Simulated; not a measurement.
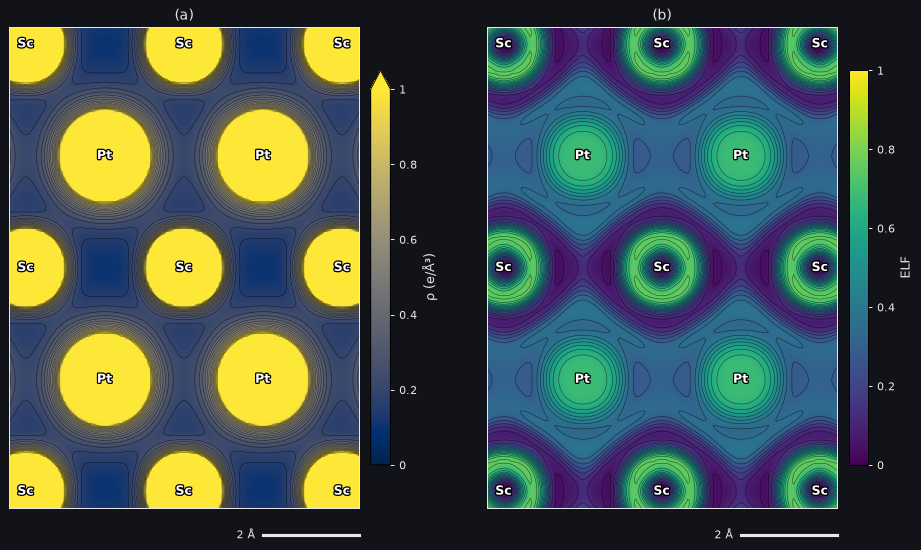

ScPt. (a) valence electron density; (b) electron localisation function on the (110) plane of the conventional cell.

Space group Pm-3m; computed without spin polarisation.

Theory: DFT r2SCAN, scalar-relativistic, plane waves, PAW.

The density is the valence pseudo-density of a PAW calculation; it isn't the true density close to the nuclei.

The calculation's input:

```
crystal:
  lattice:
    - [3.27, 0.0, 0.0]
    - [0.0, 3.27, 0.0]
    - [0.0, 0.0, 3.27]
  atoms:
    - { symbol: Sc, position: [0.5, 0.5, 0.5] }
    - { symbol: Pt, position: [0.0, 0.0, 0.0] }
basis:
  ecutwfc: 500
kpoints:
  mp_grid: { grid: [14, 14, 14] }
hamiltonian:
  xc: r2scan
scf:
  occupations: { method: gaussian, width: 0.1 }
output:
  forces: true
  stress: true
  eigenvalues: true
  write_density: true
  write_potential: true
  elf: true
  volumetric_format: npy
relax:
  adjacent_minimum: "off"
  f_tol: 0.005
  max_steps: 80
  cell: { stress_tol: 0.05 }
```

Run with:

```sh
dft run input.yaml --threads 1 --pin off --max-ram 2560MiB --backend cpu --events-out ev --progress --plain --runs-dir out
```

Below, planes, directions and counts refer to the conventional cell (a = 3.28 Å, b = 3.28 Å, c = 3.28 Å, α = 90.00°, β = 90.00°, γ = 90.00°).

The fields are those of the run's last geometry, not of the input's.

### Read the bonding off the picture.

The section cuts through Sc and Pt sites.
Sc–Pt (2.84 Å): ρ at the midpoint is about 0.26 e/Å³, with its minimum of 0.23 e/Å³ about 1.2 Å from Sc; the ELF is about 0.30 at the midpoint.
Between the atoms the lowest density in this plane is 0.1 e/Å³.
The features right at Sc and Pt lie inside the PAW spheres, where the map follows smoothed inner orbitals and isn't to be read closely.

### Does the calculation give a band gap?

It is metallic or semimetallic at this level of theory: no gap opens.

The r2SCAN cell relaxation behind this (2 atoms in its input) took 46 s on one thread (processor not recorded). The program was a development build.
